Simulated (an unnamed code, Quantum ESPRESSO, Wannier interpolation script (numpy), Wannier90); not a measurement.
## Berry curvature and Hall response of VS2

Aim: the intrinsic anomalous Hall and Nernst conductivities of VS2, and how far they are converged.

Calculated with the unnamed code; PBE, plane waves, spinors with spin–orbit coupling; Wannier interpolation.

### 1. The starting structure

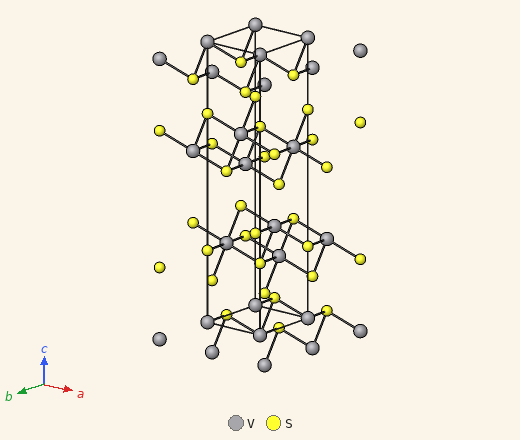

Start, viewed from a free direction; vanadium grey, sulfur yellow. 2×2×1 cells are drawn. This picture shows the conventional cell, with its axes. Bonds to atoms that aren't drawn are left out. Some periodic images of atoms are drawn too.

The cell is taken from the Materials Project. The cell comes from a database of computed structures and need not be a phase that has been made.

### 2. Self-consistent run

Anomalous and spin Hall currents need spin–orbit coupling here, so the states are spinors from the start. The run fixes the density and the energy scale for the windows of the Wannier step. With the coupling on, the direction of the moments lowers the symmetry and decides which components may be finite. A path through the zone is solved too, as a test for the model.

Starting order: parallel moments, majority spin along (0.00, 0.00, 1.00).

The input, input.yaml:

```yaml
crystal:
  lattice:
    - [1.6342749416, 0.9435490774, 6.1413421183]
    - [-1.6342749416, 0.9435490774, 6.1413421183]
    - [0.0, -1.8870981549, 6.1413421183]
  atoms:
    - { symbol: V, position: [0.0, 0.0, 0.0], spin: 2.0, spin_axis: [0.0, 0.0, 1.0] }
    - { symbol: S, position: [0.74390663, 0.74390663, 0.74390663] }
    - { symbol: S, position: [0.25609337, 0.25609337, 0.25609337] }
kpoints:
  mp_grid: { grid: [8, 8, 8] }
  band_path:
    path:
      - [0.0, 0.0, 0.0]
      - [0.5, 0.5, 0.5]
      - [0.8175967246, 0.1824032754, 0.5]
      - [0.5, -0.1824032754, 0.1824032754]
      - [0.5, 0.0, 0.0]
      - [0.0, 0.0, 0.0]
    npoints: 15
scf:
  occupations: { method: fermi_dirac, width: 0.05 }
  n_extra_bands: 13
  max_iter: 120
hamiltonian:
  xc: pbe
  pseudopotentials: { kind: nc_fr }
magnetization:
  noncollinear: true
  spin_orbit: true
basis:
  ecutwfc: 910.0
output:
  write_bands: true
  eigenvalues: true
checkpoint:
  write: ck
```

Launch:

```sh
$ dft run input.yaml --threads 4 --pin off --max-ram 9216MiB --backend cpu --events-out ev --progress --plain --runs-dir out
```

Numbers of over 12 decimals in the logs are rounded to 6 here.

What it wrote:

```text
Warning: basis.ecutwfc = 910 eV is below the records' recommended 1142.878222 eV, and the density's cutoff is lower with it unless basis.ecutrho_ratio is high enough to keep the records' density cutoff: compare with a run at a higher cutoff
basis.fft_grid_basis auto: the FFT boxes are laid along the combinations [[1, 0, -1], [0, 1, -1], [0, 0, 1]] of the cell's own vectors, 3.269, 3.269 and 6.425 Å long. The dense box has 36×36×64 points. Along the cell's own vectors, as sized, it would have 64×64×64, 3.16 times as many. Of the 6 symmetry operations that the crystal satisfies within crystal.symmetry.tolerance (time reversal apart; of a slab, those that  [...]
scf.n_extra_bands = 13 over 25 filled bands (N_el = 25.0): the run solves 38 bands
Engine: dft, aarch64-unknown-linux-gnu
Pseudopotentials: kind: nc_fr
Pseudopotential: V, nc_fr, valence charge 13, recommended cutoff 1142.878222 eV (normal), V.nc_fr.paw (PseudoDojo's, or run here from an input of PseudoDojo's: the run reads no file of this project's for it)
Pseudopotential: S, nc_fr, valence charge 6, recommended cutoff 707.496042 eV (normal), S.nc_fr.paw (PseudoDojo's, or run here from an input of PseudoDojo's: the run reads no file of this project's for it)
Functional definition: PBE
  parameter kappa = 0.804
  parameter beta = 0.066725
  exchange = pbe_x(kappa = kappa, mu = beta*pi^2/3)
  correlation = pbe_c(beta = beta)
Crystal: 3 atoms, lattice volume = 56.820 Å³
Basis set: ecut = 910 eV, 3517 PW (Γ), FFT grids on a1−a3, a2−a3, a3
Bands: 38, of which v1, the nominal top of the filled ones, is band 25 counted from 1 (24 counted from 0)
Symmetry: 6 space group operations + 6 with time reversal
Magnetic group: BNS 166.101 (UNI 1331), of the structure as read, at distance tolerance 3.8e-5 Å
k-points: 65 of 512 (time reversal used)
Projection manifold: j_resolved (fully-relativistic pseudo-atomic orbitals)
Non-local potential: V, projectors of the file, l = 0: 2, l = 1: 4, l = 2: 4
Non-local potential: S, projectors of the file, l = 0: 2, l = 1: 4, l = 2: 4
Initial density: superposition of atomic densities (chi_scale 0.1, normalization cell, long waves kept (reshape's long-wave potential 0.06 eV rms))
Starting moments: Σ|m| = 2 μB on 1 of 3 sites
Initial wavefunctions: pseudopotential atomic-orbital guess
Functional: x = pbe(κ = 0.804, μ = 0.219515), c = pbe(β = 0.066725)
SCF iter   1: F=—  HF=-2611.905313 eV  |F-HF|=—  |Δ(HF+E_count)|=         —  Δρ=7.28e-2  dr2=4.13e0  dr2_m=6.91e-1  ethr=3.10e-3  |M|=1.07e0 ∫|m|=1.62e0 μB  |m|>n=0.0e0 m-floor=0.0e0 τ_xc=0.0e0 mc-row=0.0e0  β_m=0.30  ⟨swp⟩=10.2  Hψ=17451  notcnv=0  defer=59
preconditioner: auto → Kerker (q_TF=auto, 2.379 Å⁻¹)  [metal: Δε(μ)=0.110 eV  Ē_g=8.922 eV  σ=0.050 eV  W_gap=0.49  n_scr=16 (ndim 8)  ℏωp=20.3 eV  f_vac=0.013  D(μ)=0.99/eV (n_scr^D=2)]
spin=Noncollinear: Kerker preconditioning applied to the charge; magnetization (m_x, m_y, m_z) channels mix plain (no charge-response kernel on spin).
SCF iter   2: F=—  HF=-2611.675478 eV  |F-HF|=—  |Δ(HF+E_count)|=   2.30e-1  Δρ=5.93e-2  dr2=1.76e0  dr2_m=4.59e-1  ethr=3.10e-3  |M|=1.02e0 ∫|m|=1.49e0 μB  |m|>n=0.0e0 m-floor=0.0e0 τ_xc=3.1e-4 mc-row=0.0e0  β_m=0.30  ⟨swp⟩=3.4  Hψ=3664  notcnv=0  defer=260
SCF iter   3: F=—  HF=-2611.453901 eV  |F-HF|=—  |Δ(HF+E_count)|=   2.22e-1  Δρ=4.35e-2  dr2=7.37e-1  dr2_m=2.47e-1  ethr=3.10e-3  |M|=1.00e0 ∫|m|=1.48e0 μB  |m|>n=0.0e0 m-floor=0.0e0 τ_xc=5.2e-4 mc-row=0.0e0  β_m=0.30  ⟨swp⟩=3.9  Hψ=4059  notcnv=0  defer=260
SCF iter   4: F=—  HF=-2611.334017 eV  |F-HF|=—  |Δ(HF+E_count)|=   1.20e-1  Δρ=3.38e-2  dr2=9.55e-2  dr2_m=1.49e-1  ethr=2.95e-3  |M|=9.51e-1 ∫|m|=1.43e0 μB  |m|>n=0.0e0 m-floor=0.0e0 τ_xc=6.8e-4 mc-row=0.0e0  β_m=0.30  ⟨swp⟩=3.8  Hψ=4511  notcnv=0  defer=260
SCF iter   5: F=—  HF=-2611.332685 eV  |F-HF|=—  |Δ(HF+E_count)|=   1.33e-3  Δρ=2.68e-2  dr2=1.95e-2  dr2_m=9.35e-2  ethr=3.82e-4  |M|=9.20e-1 ∫|m|=1.38e0 μB  |m|>n=0.0e0 m-floor=0.0e0 τ_xc=7.8e-4 mc-row=0.0e0  β_m=0.30  ⟨swp⟩=3.4  Hψ=4823  notcnv=0  defer=260
SCF iter   6: F=—  HF=-2611.347296 eV  |F-HF|=—  |Δ(HF+E_count)|=   1.46e-2  Δρ=2.14e-2  dr2=5.43e-3  dr2_m=5.94e-2  ethr=7.81e-5  |M|=9.00e-1 ∫|m|=1.35e0 μB  |m|>n=0.0e0 m-floor=0.0e0 τ_xc=8.6e-4 mc-row=0.0e0  β_m=0.30  ⟨swp⟩=3.1  Hψ=4580  notcnv=0  defer=260
SCF iter   7: F=—  HF=-2611.359706 eV  |F-HF|=—  |Δ(HF+E_count)|=   1.24e-2  Δρ=1.71e-2  dr2=2.47e-3  dr2_m=3.80e-2  ethr=2.17e-5  |M|=8.79e-1 ∫|m|=1.31e0 μB  |m|>n=0.0e0 m-floor=0.0e0 τ_xc=9.3e-4 mc-row=0.0e0  β_m=0.30  ⟨swp⟩=3.2  Hψ=4499  notcnv=0  defer=260
SCF iter   8: F=—  HF=-2611.364699 eV  |F-HF|=—  |Δ(HF+E_count)|=   4.99e-3  Δρ=1.37e-2  dr2=4.23e-4  dr2_m=2.46e-2  ethr=9.87e-6  |M|=8.63e-1 ∫|m|=1.28e0 μB  |m|>n=0.0e0 m-floor=0.0e0 τ_xc=9.6e-4 mc-row=0.0e0  β_m=0.30  ⟨swp⟩=3.0  Hψ=4422  notcnv=0  defer=260
SCF iter   9: F=—  HF=-2611.368303 eV  |F-HF|=—  |Δ(HF+E_count)|=   3.60e-3  Δρ=1.11e-2  dr2=1.50e-4  dr2_m=1.62e-2  ethr=1.69e-6  |M|=8.50e-1 ∫|m|=1.26e0 μB  |m|>n=0.0e0 m-floor=0.0e0 τ_xc=9.9e-4 mc-row=0.0e0  β_m=0.30  ⟨swp⟩=3.0  Hψ=4663  notcnv=0  defer=260
Mixer restart at iter 9: flushing history
spin-set hold released at iteration 9 (site moments contracting): the magnetisation degrees of freedom join the quasi-Newton model from the next iteration; the mixer history was flushed
SCF iter  10: F=—  HF=-2611.370481 eV  |F-HF|=—  |Δ(HF+E_count)|=   2.18e-3  Δρ=9.27e-3  dr2=1.66e-4  dr2_m=1.12e-2  ethr=6.00e-7  |M|=8.38e-1 ∫|m|=1.24e0 μB  |m|>n=0.0e0 m-floor=0.0e0 τ_xc=1.0e-3 mc-row=0.0e0  β_m=0.46  ⟨swp⟩=2.8  Hψ=4308  notcnv=0  defer=260
SCF iter  11: F=—  HF=-2611.375541 eV  |F-HF|=—  |Δ(HF+E_count)|=   5.06e-3  Δρ=3.40e-3  dr2=1.62e-3  dr2_m=1.51e-3  ethr=6.00e-7  |M|=7.95e-1 ∫|m|=1.15e0 μB  |m|>n=0.0e0 m-floor=0.0e0 τ_xc=1.0e-3 mc-row=0.0e0  β_m=0.59  ⟨swp⟩=4.1  Hψ=6350  notcnv=0  defer=260
SCF iter  12: F=—  HF=-2611.376549 eV  |F-HF|=—  |Δ(HF+E_count)|=   1.01e-3  Δρ=1.98e-3  dr2=2.72e-4  dr2_m=5.13e-4  ethr=6.00e-7  |M|=7.67e-1 ∫|m|=1.09e0 μB  |m|>n=0.0e0 m-floor=0.0e0 τ_xc=1.0e-3 mc-row=0.0e0  β_m=0.80  ⟨swp⟩=3.6  Hψ=4889  notcnv=0  defer=260
SCF iter  13: F=—  HF=-2611.377298 eV  |F-HF|=—  |Δ(HF+E_count)|=   7.50e-4  Δρ=8.40e-4  dr2=7.88e-6  dr2_m=9.20e-5  ethr=6.00e-7  |M|=7.44e-1 ∫|m|=1.04e0 μB  |m|>n=0.0e0 m-floor=0.0e0 τ_xc=9.0e-4 mc-row=0.0e0  β_m=0.90  ⟨swp⟩=3.0  Hψ=4891  notcnv=0  defer=260
SCF iter  14: F=—  HF=-2611.377489 eV  |F-HF|=—  |Δ(HF+E_count)|=   1.91e-4  Δρ=9.52e-5  dr2=4.47e-7  dr2_m=1.20e-6  ethr=3.15e-8  |M|=7.26e-1 ∫|m|=9.99e-1 μB  |m|>n=0.0e0 m-floor=0.0e0 τ_xc=8.0e-4 mc-row=0.0e0  β_m=0.95  ⟨swp⟩=4.0  Hψ=6880  notcnv=0  defer=260
SCF iter  15: F=—  HF=-2611.377491 eV  |F-HF|=—  |Δ(HF+E_count)|=   1.66e-6  Δρ=1.86e-5  dr2=1.57e-7  dr2_m=4.89e-8  ethr=1.79e-9  |M|=7.24e-1 ∫|m|=9.96e-1 μB  |m|>n=0.0e0 m-floor=0.0e0 τ_xc=7.6e-4 mc-row=0.0e0  β_m=0.97  ⟨swp⟩=4.3  Hψ=5969  notcnv=0  defer=260
SCF iter  16: F=—  HF=-2611.377491 eV  |F-HF|=—  |Δ(HF+E_count)|=   6.46e-8  Δρ=5.22e-6  dr2=3.48e-8  dr2_m=2.28e-9  ethr=4.00e-10  |M|=7.24e-1 ∫|m|=9.97e-1 μB  |m|>n=0.0e0 m-floor=0.0e0 τ_xc=7.5e-4 mc-row=0.0e0  β_m=0.99  ⟨swp⟩=15.0  Hψ=12562  notcnv=0
iter 17 met the thresholds in force, and the SCF goes on: an eigenvalue changes by 0.501 meV, over its tolerance of 0.500 meV (output.eigenvalues, Limitations)
SCF iter  17: F=-2611.377491 eV  HF=-2611.377491 eV  |F-HF|=6.50e-9  |Δ(HF+E_count)|=   1.47e-9  Δρ=3.05e-6  dr2=9.61e-9  dr2_m=4.85e-10  ethr=1.39e-10  |M|=7.24e-1 ∫|m|=9.97e-1 μB  |m|>n=0.0e0 m-floor=0.0e0 τ_xc=7.4e-4 mc-row=0.0e0  β_m=0.98  ⟨swp⟩=2.9  Hψ=4811  notcnv=0
SCF iter  18: F=-2611.377491 eV  HF=-2611.377491 eV  |F-HF|=8.14e-11  |Δ(HF+E_count)|=  6.28e-10  Δρ=7.13e-7  dr2=5.39e-10  dr2_m=4.11e-11  ethr=3.85e-11  |M|=7.24e-1 ∫|m|=9.97e-1 μB  |m|>n=0.0e0 m-floor=0.0e0 τ_xc=7.4e-4 mc-row=0.0e0  ⟨swp⟩=2.2  Hψ=6980  notcnv=0
SCF 1 converged in 18 iterations: F = -2611.377491 eV  dr2 = 5.39e-10
NSCF: frozen V_eff on 76 k-points
SCF converged after 18 iterations
an eigenvalue changed by more than its tolerance at an iteration that met the thresholds in force, so the SCF went on 1 time: the last check found none over its tolerance
Magnetization: |M| = 0.7241 μB,  M = (+0.0000, -0.0000, +0.7241) μB
Absolute magnetization: 0.9969 μB (∫|m|)
  site 0: m = (+0.0000, -0.0000, +0.6952) μB, |m| = 0.6952 μB  (R = 0.97 Å)
  site 1: m = (-0.0000, +0.0000, -0.0472) μB, |m| = 0.0472 μB  (R = 0.97 Å)
  site 2: m = (+0.0000, +0.0000, -0.0472) μB, |m| = 0.0472 μB  (R = 0.97 Å)
Free energy (F): -2611.377491 eV
Harris-Foulkes:  -2611.377491 eV  (|F-HF|=8.14e-11)
Internal energy: -2611.366916 eV  (E = F + TS)
E sigma→0 (E₀):  -2611.372203 eV
Entropy (-TS):   -0.010574 eV (-3.525 meV/atom)
Fermi energy:    7.901681 eV
--- Per-component energies (eV) ---
  E_band       = -256.121256
  E_kinetic    = 1032.735562
  E_local      = -2821.990000  (includes V_loc(G=0)·N_el)
  E_nonlocal   = 101.111882
  E_hartree    = 955.225563
  E_xc         = -483.383589
  E_vxc        = -478.428617  (∫ρ·V_xc dr)
  E_ewald      = -1395.066334
  E_smearing   = -0.010574  (= −TS)
  E_closure    = -0.000000  (closes the sum)
  Σ components = -2611.377491   (vs F -2611.377491, Δ=0.00e0)
--- Band table (eV; the first three rows and the last of 65) ---
  k-point 0: bands = [... 21 lower, 7.2276, 7.6321, 7.9496, 8.0267, 8.0400, 8.1038, 8.1042, 8.1172, ... 9 higher]
  k-point 1: bands = [... 21 lower, 7.1011, 7.1235, 7.1843, 7.4739, 8.2261, 8.2943, 8.4370, 8.8422, ... 9 higher]
  k-point 2: bands = [... 21 lower, 6.5690, 6.6782, 6.6965, 7.2072, 7.9726, 8.5687, 8.6028, 9.1861, ... 9 higher]
  k-point 64: bands = [... 21 lower, 7.2333, 7.8793, 7.9579, 7.9684, 8.0468, 8.0992, 8.1092, 8.1852, ... 9 higher]
```

The job ended after 67 s (4 threads of Arm Neoverse V1, shared host; peak memory 1 GiB).

In the SCF lines HF is the Harris–Foulkes energy and dr2 the Hartree energy of the density residual, in eV; the loop may stop once dr2 is under the threshold and the program's other checks hold. Hψ counts applications of the Hamiltonian.

Numbers from this step:

```
Fermi energy  : 7.902 eV
magnetization : 0.7241 μB
```

Spin moment about the atom, smooth weight 0.5 Å wide by atom:

```tsv
atom	x (μB)	y (μB)	z (μB)	size
V1	0.000	0.000	0.686	0.686
S2	0.000	0.000	-0.017	0.017
S3	0.000	0.000	-0.017	0.017
```

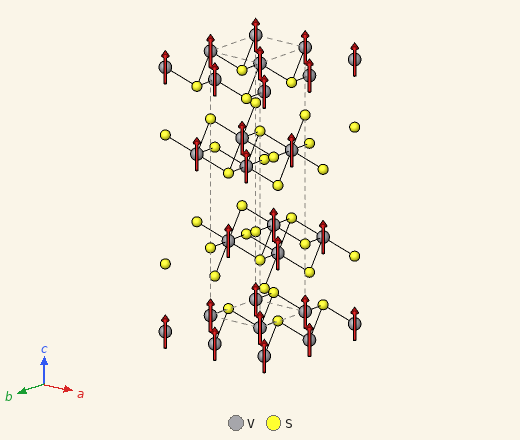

Spin moment about the atom, smooth weight 0.5 Å wide as arrows, the longest 0.686 μB. Bonds to atoms that aren't drawn are left out. 2×2×1 conventional cells are drawn. Some periodic images of atoms are drawn too.

The largest moment ends at 0.69 μB, far under the largest typed one.

The cutoff lies under the one recommended for these potentials, to save time; total energies need not be converged at it.

### 3. Overlaps and projections

The dense sums are done on a tight-binding model made from this coarse mesh. The frozen window covers the Fermi energy, where the model has to be best; the outer window reaches high to give the trial orbitals states to project on.

Trial orbitals: V 4s, V 3d, S 3s and S 3p (28 spinor functions). The windows are counted from the Fermi energy of the run before: outer to 13.2 eV above it, frozen to 3.0 eV.

input.yaml, the sections that differ from step 2:

```yaml
kpoints:
  mp_grid: { grid: [8, 8, 8] }
checkpoint:
  read: ck
  post_process_only: true
output:
  wannier:
    kmesh: [5, 5, 5]
    projections:
      - { species: V, l: s, shell: 4 }
      - { species: V, l: d, shell: 3 }
      - { species: S, l: s, shell: 3 }
      - { species: S, l: p, shell: 3 }
    seedname: w
    disentanglement: { window: [-6.62, 21.05], frozen_window: [-6.62, 10.9] }
# crystal, scf, hamiltonian, magnetization, basis: as in step 2
```

What it wrote:

```text
[...]
Crystal: 3 atoms, lattice volume = 56.820 Å³
Basis set: ecut = 910 eV, 3517 PW (Γ), FFT grids on a1−a3, a2−a3, a3
Bands: 38, of which v1, the nominal top of the filled ones, is band 25 counted from 1 (24 counted from 0)
Symmetry: 6 space group operations + 6 with time reversal
[...]
k-points: 65 of 512 (time reversal used)
Projection manifold: j_resolved (fully-relativistic pseudo-atomic orbitals)
[...]
Stability of the state it starts from, as read at its close in the noncollinear treatment: not read negative (Ritz values of 1 − χ₀K, real part plus size of imaginary part, from 0.28 to 0.29, by the mixing steps under the symmetry group of the SCF that read it, where an eigenvalue check first deferred convergence)
Starting moments: Σ|m| = 2 μB on 1 of 3 sites; this step starts from the density that it was given
[...]
NSCF: frozen V_eff on 65 k-points
SCF 1: post-processed at a frozen density
[...]
WARN: eigensolver did not converge (k=2): 2 band(s) unlocked after 20 sweeps at ethr=1.86e-12 eV (storage-precision floor; scheduled 1.00e-12 eV) (lowest unlocked band 36, counted from 0; max residual 2.24e-5 eV among the unlocked bands, 2.24e-5 eV over every band; other slots of this pass that fall short are told together in one closing line; warning suppressed until the next SCF loop or pass starts)
WARN: eigensolver did not converge in 7 slots of this pass, the one above among them; of largest residual over every band (k=6): 3 band(s) unlocked (lowest unlocked band 34, counted from 0; max residual 6.84e-5 eV among the unlocked bands, 6.84e-5 eV over every band); of lowest unlocked band (k=6): band 34
the Wannier pass solved 21 of the 125 points of its mesh, and has the states at the others by symmetry: states obtained by the crystal's operations at points that were solved too leave a residual of 7.07e-13 eV (read by the count's bands and the next), within 5.56e-6 eV
[...]
post-processed at a frozen density (a non-self-consistent diagonalisation pass)
Frozen density: held to its close (this run's Kohn–Sham map moves it by 1.010 times the closing residual that it is held to, a close tighter than 2.5e-8 e/Å³ being held as that figure; up to 4 times is held)
Magnetization: |M| = 0.7241 μB,  M = (+0.0000, -0.0000, +0.7241) μB
Absolute magnetization: 0.9969 μB (∫|m|)
  site 0: m = (-0.0000, -0.0000, +0.6952) μB, |m| = 0.6952 μB  (R = 0.97 Å)
  site 1: m = (-0.0000, +0.0000, -0.0472) μB, |m| = 0.0472 μB  (R = 0.97 Å)
  site 2: m = (-0.0000, +0.0000, -0.0472) μB, |m| = 0.0472 μB  (R = 0.97 Å)
Free energy (F): -2611.377491 eV
[...]
Internal energy: -2611.366916 eV  (E = F + TS)
E sigma→0 (E₀):  -2611.372203 eV
Entropy (-TS):   -0.010574 eV (-3.525 meV/atom)
Fermi energy:    7.901681 eV
[...]
--- Band table (eV; the first three rows and the last of 65) ---
  k-point 0: bands = [... 21 lower, 7.2276, 7.6321, 7.9496, 8.0267, 8.0400, 8.1038, 8.1042, 8.1172, ... 9 higher]
  k-point 1: bands = [... 21 lower, 7.1011, 7.1235, 7.1843, 7.4739, 8.2261, 8.2943, 8.4370, 8.8422, ... 9 higher]
  k-point 2: bands = [... 21 lower, 6.5690, 6.6782, 6.6965, 7.2072, 7.9726, 8.5687, 8.6028, 9.1861, ... 9 higher]
  k-point 64: bands = [... 21 lower, 7.2333, 7.8793, 7.9579, 7.9684, 8.0468, 8.0992, 8.1092, 8.1852, ... 9 higher]
```

The job ended after 55 s (4 threads; peak memory 1.2 GiB; 3.5 min of CPU time).

The run warns that some states missed the solver's threshold; the test on the path below shows whether that reached the model.

The run wrote the overlaps, projections and energies for the next step.

(Continued in part 2 of 3.)

[Logs and program files are shortened in this print: banners, set-up blocks, solver, clock and traceback lines can be left out without a mark of their own.]

[Logs are printed without paths, hosts, clocks, repeated set-up lines and the standing remarks that a program may print on its own settings, such as how far it seeks lower states.]

[Hosts, paths, dates, database ids (printed as entryN), source tags and the programs' standing remarks are cut or masked in the printed files.]

[Where a cell is said to come from a database of computed structures, the database is the Materials Project.]

[Lattice constants of own cells that a recipe calls measured were typed without a cited source.]

[This study's Quantum ESPRESSO runs used version 7.5.]
